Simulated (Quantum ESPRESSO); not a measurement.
# Infrared spectrum of LiCl from first principles

LiCl (space group Fm3̄m, No. 225), a = 4.965 Å. Zone-centre modes computed with LDA in Quantum ESPRESSO (a plane-wave cutoff of 1007 eV and 8 × 8 × 8 k-points), at the computed lattice constants. Each line is drawn with a width of 8 cm⁻¹, chosen for the plot; the lines are those of transverse modes, and the longitudinal ones of polar modes lie higher.

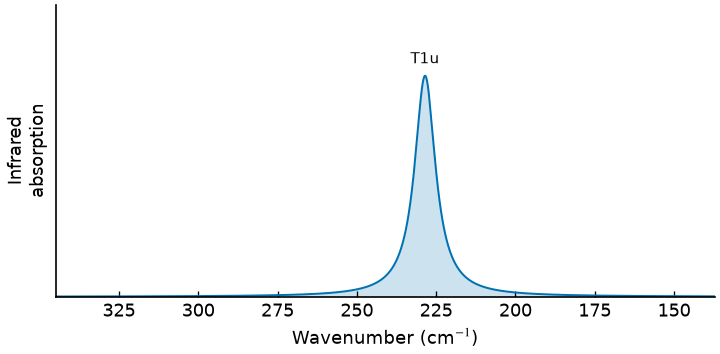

With two atoms in the primitive cell there are 3 optical modes. The two transverse ones lie at 228.5 cm⁻¹; the longitudinal one is lifted by its electric field.

Measured cost of this study's runs, whether or not they are used above (LDA, LiCl, 2 atoms, k-mesh 8×8×8, cutoff 74 Ry), on shared hosts:

| program | run | hardware | wall time |
| --- | --- | --- | --- |
| Quantum ESPRESSO's pw.x | SCF | 2 MPI ranks of Intel Xeon Platinum 8375C at 2.90GHz (Ice Lake) | 5.3 s |
| Quantum ESPRESSO's ph.x | phonons by linear response | 2 MPI ranks of Intel Xeon Platinum 8375C at 2.90GHz (Ice Lake) | 3.2 min |
| Quantum ESPRESSO's dynmat.x | zone-centre modes, IR and Raman | 1 thread of Intel Xeon Platinum 8375C at 2.90GHz (Ice Lake) | 0.59 s |

Each time is that of one step. Some steps read the files of earlier runs, which need not all be listed here.

[This study's Quantum ESPRESSO runs used a patched development version (8.0dev).]
